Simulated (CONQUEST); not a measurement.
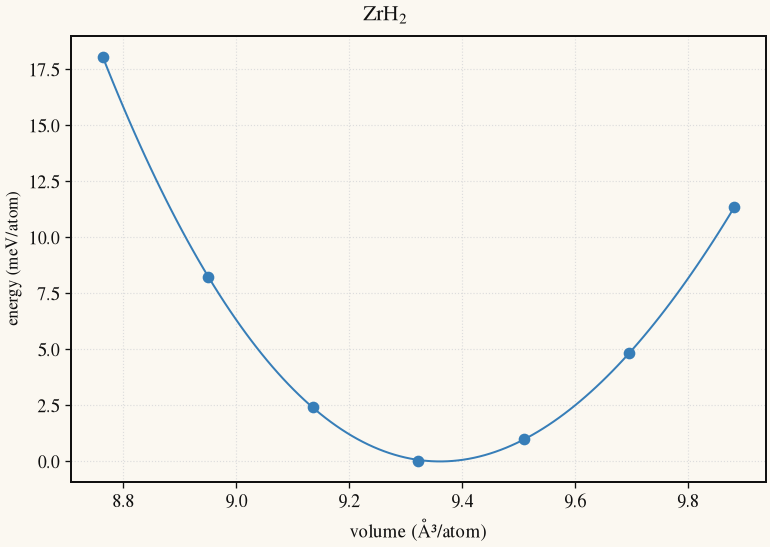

The picture above shows the energy against volume for ZrH₂, space group Fm-3m (No. 225).

Starting cell:
```
CELL_PARAMETERS angstrom
3.40716 0.00000 0.00000
0.00000 3.40716 0.00000
0.00000 0.00000 4.81845
ATOMIC_POSITIONS crystal
Zr 0.00000 0.00000 0.00000
Zr 0.50000 0.50000 0.50000
H 0.00000 0.50000 0.75000
H 0.50000 0.00000 0.25000
H 0.00000 0.50000 0.25000
H 0.50000 0.00000 0.75000
```

Computed with CONQUEST 1.3: DFT in numerical atomic orbitals with pseudopotentials, no spin polarisation; energies at scaled volumes of the given cell, shape and fractions fixed, counted from the fit's minimum, third-order Birch-Murnaghan fit. Level: PBE.

| setting | value |
| --- | --- |
| k mesh | 8×8×6 |
| occupations | Fermi–Dirac |
| smearing width | 0.05 eV |
| potentials | PseudoDojo NC PBE |
| program settings | basis DZP, grid points 32,32,48 |

From this curve and the settings, what does the calculation give for the pressure at the same points?

The pressure falls from 10.18 GPa at volume 8.7633 Å³/atom to −6.70 GPa at 9.8820 Å³/atom, and changes sign near 9.37 Å³/atom.

```
volume (Å³/atom)  pressure (GPa)
          8.7633           10.18
          8.9498            6.74
          9.1362            3.45
          9.3227            0.70
          9.5091           -2.22
          9.6956           -4.36
          9.8820           -6.70
```

Timing: the PBE equation of state behind this needed 7.2 min on one thread of AMD EPYC 9R45 (Zen 5). The host was shared, so the time is rough.
